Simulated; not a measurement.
# The two refractive indices of BaTiO₃

BaTiO₃ in the tetragonal space group P4mm, with a = 4.000 Å and c = 4.018 Å. The response was computed with r²SCAN, for independent particles, on a mesh of 8 × 8 × 8 k-points with the bands interpolated in between.

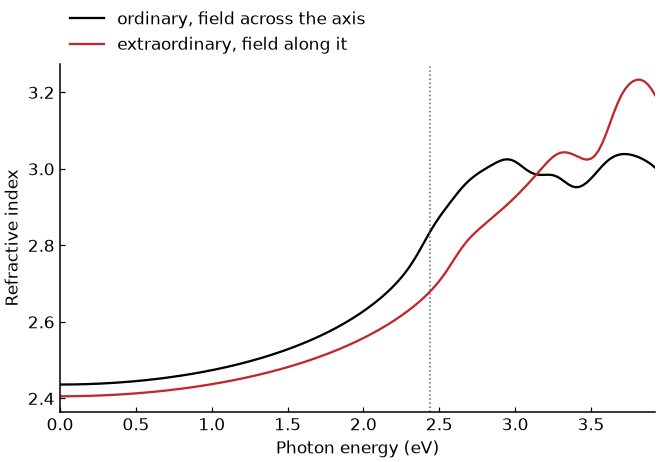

| photon energy (eV) | ordinary | extraordinary | difference |
| --- | --- | --- | --- |
| 0 | 2.436 | 2.406 | −0.030 |
| 1 | 2.474 | 2.437 | −0.037 |
| 2 | 2.628 | 2.558 | −0.070 |

In this calculation the crystal is optically negative below the gap: light polarised along the optic axis sees the lower index, and the difference far below the gap is −0.030. At 2.3 eV, just below the smallest vertical gap of 2.44 eV, it is −0.111. The dotted line marks that gap. Local fields are left out. They act differently on the two directions and can change the difference.

Excitons, which would raise the index near the gap, are left out. The smallest gap of all, 2.19 eV, is indirect; the weak absorption that sets in there needs phonons and is missing here. r²SCAN as a rule gives too small a gap, and with it too large a refractive index.

The run (SCF, optical response and bands, r2SCAN, BaTiO3, 5 atoms, k-mesh 6×6×6, cutoff 500 eV, dense mesh 8×8×8) took 50 s on 4 threads of Intel Xeon at 2.70GHz, shared host.
